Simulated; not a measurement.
# Run report: TlCNO, geometry relaxation (part 1 of 3)

System: TlCNO (Ima2, 8 atoms in the cell).
Method: DFT, PBE-D3(BJ), plane waves, PAW, no spin polarisation.

The structure derives from a Materials Project entry. Figures and captions count atoms from 1; the log counts them from 0 in places.

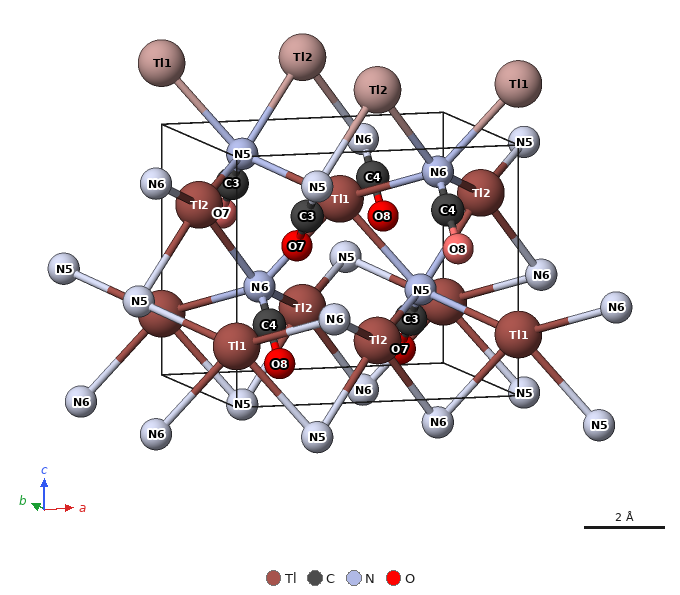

Figure 1. The structure as given in the input (ball-and-stick view of the cell 2 times as large as that of the calculation, set on its symmetry axes, seen slightly off an axis; neighbours outside the cell are drawn fainter; atoms are numbered from 1 in the order of the input). An atom can appear more than once, as a periodic image.

Results in brief

| quantity | value |
| --- | --- |
| outcome | converged |
| space group (tolerance 0.01 Å) | Ima2 (46) |
| electrons treated | 56 |
| free energy | −25293.5029 eV |
| Fermi energy | 4.648 eV |
| gap on the k-point mesh | 2.56 eV |
| pressure | 0.00 GPa |
| final volume | 154.34 Å³ |
| largest force (length of the vector) at the end | 0.001 eV/Å |
| final cell | a = 5.913 Å, b = 5.913 Å, c = 5.913 Å, α = 97.79°, β = 115.93°, γ = 115.29° |
| hardware | 4 threads of Arm Neoverse V2, 24 GiB of memory available, shared host |
| wall time | 89 s (CPU time 5.8 min) |
| peak memory | 0.59 GiB |

Spin–orbit coupling is left out, which matters for Tl.

Input
```yaml
crystal:
  lattice:
    - [-3.701344, 3.166629, 3.17163]
    - [3.701344, -3.166629, 3.17163]
    - [3.701344, 3.166629, -3.17163]
  atoms:
    - { symbol: Tl, position: [0.243867, 0.243867, 0.0] }
    - { symbol: Tl, position: [0.243867, 0.743867, 0.5] }
    - { symbol: C, position: [0.749845, 0.002305, 0.24754] }
    - { symbol: C, position: [0.754765, 0.502305, 0.75246] }
    - { symbol: "N", position: [0.752495, 0.13779, 0.114705] }
    - { symbol: "N", position: [0.023085, 0.63779, 0.885295] }
    - { symbol: O, position: [0.75124, 0.866038, 0.385202] }
    - { symbol: O, position: [0.480836, 0.366038, 0.614798] }
kpoints:
  mp_grid: { grid: [6, 6, 6] }
hamiltonian:
  xc: pbe
  dispersion: d3bj
scf:
  occupations: { method: fermi_dirac, width: 0.02 }
relax:
  f_tol: 0.005
  cell: {}
output:
  write_density: true
  write_potential: true
  elf: true
  volumetric_format: npy
```

Command:
```bash
dft run input.yaml --threads 4 --pin off --max-ram 5529MiB --backend cpu --events-out ev --progress --plain --runs-dir out
```

What the program printed
```
Engine: dft, aarch64-unknown-linux-gnu
Pseudopotentials: kind: paw
Pseudopotential: Tl, paw, valence charge 13, recommended cutoff 420 eV (normal), Tl.paw
Pseudopotential: C, paw, valence charge 4, recommended cutoff 420 eV (normal), C.paw
Pseudopotential: N, paw, valence charge 5, recommended cutoff 420 eV (normal), N.paw
Pseudopotential: O, paw, valence charge 6, recommended cutoff 420 eV (normal), O.paw
Functional definition: PBE
  parameter kappa = 0.804
  parameter beta = 0.06672455060314922
  exchange = pbe_x(kappa = kappa, mu = beta*pi^2/3)
  correlation = pbe_c(beta = beta)
Crystal: 8 atoms, lattice volume = 148.696 Å³
Basis set: ecut = 420 eV, 2901 PW (Γ), exchange–correlation on 80×80×80 points (8 copies of the dense FFT grid, shifted against one another)
Bands: 36, of which v1, the nominal top of the filled ones, is band 28 counted from 1 (27 counted from 0)
Symmetry: 4 space group operations
Space group: Ima2 (ITA 46), of the structure as read, at distance tolerance 5.3e-5 Å
k-points: 46 of 216 (time reversal used)
Non-local potential: Tl, projectors of the file, l = 0: 2, l = 1: 2, l = 2: 2, l = 3: 1
Non-local potential: C, projectors of the file, l = 0: 2, l = 1: 2, l = 2: 1
Non-local potential: N, projectors of the file, l = 0: 2, l = 1: 2, l = 2: 1
Non-local potential: O, projectors of the file, l = 0: 2, l = 1: 2, l = 2: 1
PAW form: soft (Blöchl's): semilocal exchange-correlation on the pseudo side does not see the compensation charge
PAW one-centre angular grid: Tl, 590 points (default); XC on 64 Gauss nodes
PAW one-centre angular grid: C, 110 points (default); XC on 64 Gauss nodes
PAW one-centre angular grid: N, 110 points (default); XC on 64 Gauss nodes
PAW one-centre angular grid: O, 110 points (default); XC on 64 Gauss nodes
Initial density: superposition of atomic densities (neutral atoms: chi_scale 0, normalization atom), corrected by the library's trained network
Initial wavefunctions: pseudopotential atomic-orbital guess
Functional: x = pbe(κ = 0.804, μ = 0.2195149727645171), c = pbe(β = 0.06672455060314922)
SCF iter   1: F=—  HF=-25293.361521 eV  |F-HF|=—  |Δ(HF+E_count)|=         —  Δρ=2.58e-3  dr2=1.10e-2  ethr=1.77e-3  ⟨swp⟩=6.4  Hψ=7526  notcnv=0  defer=2
preconditioner: auto → Resta (q_TF=auto, 2.318 Å⁻¹)  ε∞=3.9  [insulator: Δε(μ)=2.526 eV  Ē_g=13.406 eV  σ=0.020 eV  W_gap=1.00  n_scr=26 (ndim 8)  ℏωp=22.8 eV  f_vac=0.063  D(μ)=0.00/eV (n_scr^D=0)  ε∞_Penn≈3.9]
SCF iter   2: F=—  HF=-25293.363056 eV  |F-HF|=—  |Δ(HF+E_count)|=   1.54e-3  Δρ=1.37e-3  dr2=1.87e-3  ethr=1.96e-5  ⟨swp⟩=2.0  Hψ=2905  notcnv=0  defer=129
SCF iter   3: F=—  HF=-25293.363765 eV  |F-HF|=—  |Δ(HF+E_count)|=   7.09e-4  Δρ=5.73e-4  dr2=6.04e-4  ethr=3.35e-6  ⟨swp⟩=2.2  Hψ=2667  notcnv=0  defer=129
SCF iter   4: F=—  HF=-25293.364115 eV  |F-HF|=—  |Δ(HF+E_count)|=   3.50e-4  Δρ=1.43e-4  dr2=4.18e-5  ethr=1.08e-6  ⟨swp⟩=2.2  Hψ=2095  notcnv=0  defer=129
SCF iter   5: F=—  HF=-25293.364127 eV  |F-HF|=—  |Δ(HF+E_count)|=   1.24e-5  Δρ=9.19e-5  dr2=1.14e-5  ethr=7.46e-8  ⟨swp⟩=2.0  Hψ=2727  notcnv=0  defer=129
SCF iter   6: F=—  HF=-25293.364128 eV  |F-HF|=—  |Δ(HF+E_count)|=   4.61e-7  Δρ=3.13e-5  dr2=9.05e-7  ethr=2.04e-8  ⟨swp⟩=2.0  Hψ=2815  notcnv=0  defer=129
SCF iter   7: F=-25293.364130 eV  HF=-25293.364129 eV  |F-HF|=1.43e-7  |Δ(HF+E_count)|=   1.63e-6  Δρ=8.06e-6  dr2=8.86e-8  ethr=1.79e-10  ⟨swp⟩=7.0  Hψ=11518  notcnv=0
WARN: dispersion: an atom stands within reach of a switch of its C6 between two reference coordination numbers of its element: through that C6 alone, e_disp changes by 0.025 eV or more while the distances to its neighbours run over a stretch of 0.05 Å that contains this geometry (sites counted from 0 in the run's list of atoms or, in a supercell that it derives, in that cell's: here a list of 8) — site 0 (Tl): coordination number 1.529 (about 1.27 to 1.79 with every neighbour 0.05 Å farther or nearer), switch near 1.428 between the references 1.930 (weight 0.69) and 0.927 (weight 0.31), e_disp changing by some 0.08 eV; site 1 (Tl): coordination number 1.529 (about 1.27 to 1.79 with every neighbour 0.05 Å farther or nearer), switch near 1.428 between the references 1.930 (weight 0.69) and 0.927 (weight 0.31), e_disp changing by some 0.08 eV; some 0.17 eV in sum. This is how the published method behaves, and the energy and the forces stay consistent. Where you compare this geometry's total energy with another's, compare their components.e_disp too, and, where the geometries are yours to choose, keep both on one side of the switch, which a site's coordination number tells: a relaxation that ends in reach of it can search the other side under relax.adjacent_minimum: search, except where no move that the cell, the constraints and the symmetry allow carries the atom there
SCF 1 converged in 7 iterations: F = -25293.364130 eV  dr2 = 8.86e-8
  greatest PAW one-centre occupation: 0.968 electrons in one spin orbital (limit 2), on the Tl atom at site 1 (counted from 0), in its partial waves of l = 2
relax step   1: F+E_penalty+E_count = -25293.36412951 eV  Δ(F+E_penalty+E_count) = +0.000e0 eV  max|allowed force component| = 3.638e-1 eV/Å  Δτ_max = 0.0000 Å  P = +2.098 GPa  Ω = 148.696 Å³  (7 SCF iters, dr2 threshold 1.00e-7 eV, accepted)
Crystal: 8 atoms, lattice volume = 161.070 Å³
Basis set: ecut = 420 eV, 3113 PW (Γ), exchange–correlation on 80×80×80 points (8 copies of the dense FFT grid, shifted against one another)
Initial density: handed on by an earlier stage of this run
Initial wavefunctions: those handed on with the density
iter 1 solved again at ethr=1.58e-4 eV; its pass at ethr=3.10e-3 eV (dr2=8.82e-2 eV) is discarded
SCF iter   1: F=—  HF=-25293.419563 eV  |F-HF|=—  |Δ(HF+E_count)|=         —  Δρ=6.77e-3  dr2=9.27e-2  ethr=1.58e-4  ⟨swp⟩=2.0  Hψ=9282  notcnv=0
preconditioner: auto → Resta (q_TF=auto, 2.288 Å⁻¹)  ε∞=3.7  [insulator: Δε(μ)=2.675 eV  Ē_g=13.251 eV  σ=0.020 eV  W_gap=1.00  n_scr=26 (ndim 8)  ℏωp=21.9 eV  f_vac=0.100  D(μ)=0.00/eV (n_scr^D=0)  ε∞_Penn≈3.7]
SCF iter   2: F=—  HF=-25293.402569 eV  |F-HF|=—  |Δ(HF+E_count)|=   1.70e-2  Δρ=3.85e-3  dr2=2.13e-2  ethr=1.58e-4  ⟨swp⟩=2.4  Hψ=3078  notcnv=0
SCF iter   3: F=—  HF=-25293.398893 eV  |F-HF|=—  |Δ(HF+E_count)|=   3.68e-3  Δρ=1.66e-3  dr2=7.51e-3  ethr=3.81e-5  ⟨swp⟩=2.0  Hψ=2908  notcnv=0  defer=122
SCF iter   4: F=—  HF=-25293.397644 eV  |F-HF|=—  |Δ(HF+E_count)|=   1.25e-3  Δρ=8.18e-4  dr2=1.69e-3  ethr=1.34e-5  ⟨swp⟩=2.2  Hψ=2148  notcnv=0  defer=122
SCF iter   5: F=—  HF=-25293.397371 eV  |F-HF|=—  |Δ(HF+E_count)|=   2.73e-4  Δρ=2.55e-4  dr2=1.88e-4  ethr=3.02e-6  ⟨swp⟩=2.2  Hψ=2340  notcnv=0  defer=122
SCF iter   6: F=—  HF=-25293.397394 eV  |F-HF|=—  |Δ(HF+E_count)|=   2.28e-5  Δρ=7.56e-5  dr2=9.84e-6  ethr=3.36e-7  ⟨swp⟩=2.0  Hψ=2722  notcnv=0  defer=122
SCF iter   7: F=-25293.397412 eV  HF=-25293.397411 eV  |F-HF|=1.28e-6  |Δ(HF+E_count)|=   1.68e-5  Δρ=1.94e-5  dr2=7.28e-7  ethr=1.43e-9  ⟨swp⟩=7.9  Hψ=12589  notcnv=0
SCF 2 converged in 7 iterations: F = -25293.397412 eV  dr2 = 7.28e-7
relax step   2: F+E_penalty+E_count = -25293.39741201 eV  Δ(F+E_penalty+E_count) = -3.328e-2 eV  max|allowed force component| = 1.746e-1 eV/Å  Δτ_max = 0.0248 Å  P = -2.319 GPa  Ω = 161.070 Å³  energy of the carried Pulay correction = -2.806e-2 eV  (7 SCF iters, dr2 threshold 8.00e-7 eV, accepted)
[... from here on the SCF iterations and repeated set-up lines of each step are left out, up to the last step ...]
SCF 3 converged in 7 iterations: F = -25293.472769 eV  dr2 = 1.77e-7
relax step   3: F+E_penalty+E_count = -25293.47276946 eV  Δ(F+E_penalty+E_count) = -7.536e-2 eV  max|allowed force component| = 1.037e-1 eV/Å  Δτ_max = 0.0243 Å  P = -0.357 GPa  Ω = 154.964 Å³  energy of the carried Pulay correction = -1.450e-2 eV  (7 SCF iters, dr2 threshold 8.00e-7 eV, accepted)
SCF 4 converged in 7 iterations: F = -25293.466465 eV  dr2 = 4.11e-8
relax step   4: F+E_penalty+E_count = -25293.46646537 eV  Δ(F+E_penalty+E_count) = +6.304e-3 eV  max|allowed force component| = 7.288e-1 eV/Å  Δτ_max = 0.0147 Å  P = +0.603 GPa  Ω = 154.354 Å³  energy of the carried Pulay correction = -1.312e-2 eV  (7 SCF iters, dr2 threshold 8.00e-7 eV, rejected (line search))
SCF 5 converged in 9 iterations: F = -25293.476587 eV  dr2 = 2.23e-11
relax step   5: F+E_penalty+E_count = -25293.47658697 eV  Δ(F+E_penalty+E_count) = -3.818e-3 eV  max|allowed force component| = 3.812e-2 eV/Å  Δτ_max = 0.0075 Å  P = -0.023 GPa  Ω = 154.466 Å³  energy of the carried Pulay correction = -1.337e-2 eV  (9 SCF iters, accepted)
SCF 6 converged in 7 iterations: F = -25293.479058 eV  dr2 = 5.59e-9
relax step   6: F+E_penalty+E_count = -25293.47905805 eV  Δ(F+E_penalty+E_count) = -2.471e-3 eV  max|allowed force component| = 5.191e-2 eV/Å  Δτ_max = 0.0105 Å  P = +0.040 GPa  Ω = 154.148 Å³  energy of the carried Pulay correction = -1.265e-2 eV  (7 SCF iters, dr2 threshold 1.19e-7 eV, accepted)
SCF 7 converged in 6 iterations: F = -25293.479433 eV  dr2 = 1.34e-8
relax step   7: F+E_penalty+E_count = -25293.47943319 eV  Δ(F+E_penalty+E_count) = -3.751e-4 eV  max|allowed force component| = 1.622e-2 eV/Å  Δτ_max = 0.0030 Å  P = +0.052 GPa  Ω = 154.065 Å³  energy of the carried Pulay correction = -1.246e-2 eV  (6 SCF iters, dr2 threshold 1.68e-7 eV, accepted)
SCF 8 converged in 7 iterations: F = -25293.479267 eV  dr2 = 1.25e-9
relax step   8: F+E_penalty+E_count = -25293.47926665 eV  Δ(F+E_penalty+E_count) = +1.665e-4 eV  max|allowed force component| = 1.492e-2 eV/Å  Δτ_max = 0.0037 Å  P = -0.001 GPa  Ω = 154.188 Å³  energy of the carried Pulay correction = -1.274e-2 eV  (7 SCF iters, dr2 threshold 1.65e-8 eV, accepted)
SCF 9 converged in 6 iterations: F = -25293.479126 eV  dr2 = 1.71e-9
relax step   9: F+E_penalty+E_count = -25293.47912608 eV  Δ(F+E_penalty+E_count) = +1.406e-4 eV  max|allowed force component| = 7.091e-3 eV/Å  Δτ_max = 0.0021 Å  P = -0.009 GPa  Ω = 154.261 Å³  energy of the carried Pulay correction = -1.290e-2 eV  (6 SCF iters, dr2 threshold 1.39e-8 eV, accepted)
SCF 10 converged in 5 iterations: F = -25293.479118 eV  dr2 = 4.07e-10
relax step  10: F+E_penalty+E_count = -25293.47911795 eV  Δ(F+E_penalty+E_count) = +8.130e-6 eV  max|allowed force component| = 6.657e-4 eV/Å  Δτ_max = 0.0004 Å  P = -0.000 GPa  Ω = 154.265 Å³  energy of the carried Pulay correction = -1.291e-2 eV  (5 SCF iters, dr2 threshold 3.14e-9 eV, accepted)
SCF 11 converged in 8 iterations: F = -25293.501644 eV  dr2 = 2.00e-12
relax step  11: F+E_penalty+E_count = -25293.50164449 eV  Δ(F+E_penalty+E_count) = -2.253e-2 eV  max|allowed force component| = 1.943e-3 eV/Å  Δτ_max = 0.0000 Å  P = +0.197 GPa  Ω = 154.265 Å³  stress off target by 4.67e-1 GPa  SCF on the basis re-selected at this cell (its energy is not comparable with the rows above)  (8 SCF iters)
SCF 12 converged in 6 iterations: F = -25293.500183 eV  dr2 = 9.69e-8
relax step  12: F+E_penalty+E_count = -25293.50018304 eV  Δ(F+E_penalty+E_count) = +1.461e-3 eV  max|allowed force component| = 2.076e-2 eV/Å  Δτ_max = 0.0028 Å  P = -0.303 GPa  Ω = 154.968 Å³  energy of the carried Pulay correction = -1.937e-3 eV  (6 SCF iters, dr2 threshold 5.46e-7 eV, accepted)
SCF 13 converged in 5 iterations: F = -25293.502443 eV  dr2 = 1.76e-7
relax step  13: F+E_penalty+E_count = -25293.50244295 eV  Δ(F+E_penalty+E_count) = -2.260e-3 eV  max|allowed force component| = 2.129e-2 eV/Å  Δτ_max = 0.0047 Å  P = +0.015 GPa  Ω = 154.254 Å³  energy of the carried Pulay correction = -3.573e-4 eV  (5 SCF iters, dr2 threshold 4.25e-7 eV, accepted)
SCF 14 converged in 6 iterations: F = -25293.502380 eV  dr2 = 1.08e-8
relax step  14: F+E_penalty+E_count = -25293.50238012 eV  Δ(F+E_penalty+E_count) = +6.283e-5 eV  max|allowed force component| = 7.038e-3 eV/Å  Δτ_max = 0.0029 Å  P = +0.006 GPa  Ω = 154.327 Å³  energy of the carried Pulay correction = -4.673e-4 eV  (6 SCF iters, dr2 threshold 2.83e-8 eV, accepted)
SCF 15 converged in 6 iterations: F = -25293.502358 eV  dr2 = 7.54e-10
relax step  15: F+E_penalty+E_count = -25293.50235813 eV  Δ(F+E_penalty+E_count) = +2.199e-5 eV  max|allowed force component| = 9.334e-4 eV/Å  Δτ_max = 0.0008 Å  P = -0.001 GPa  Ω = 154.335 Å³  energy of the carried Pulay correction = -4.918e-4 eV  (6 SCF iters, dr2 threshold 3.10e-9 eV, accepted)
iter 1 solved again at ethr=1.67e-7 eV; its pass at ethr=3.10e-3 eV (dr2=9.35e-5 eV) is discarded
```
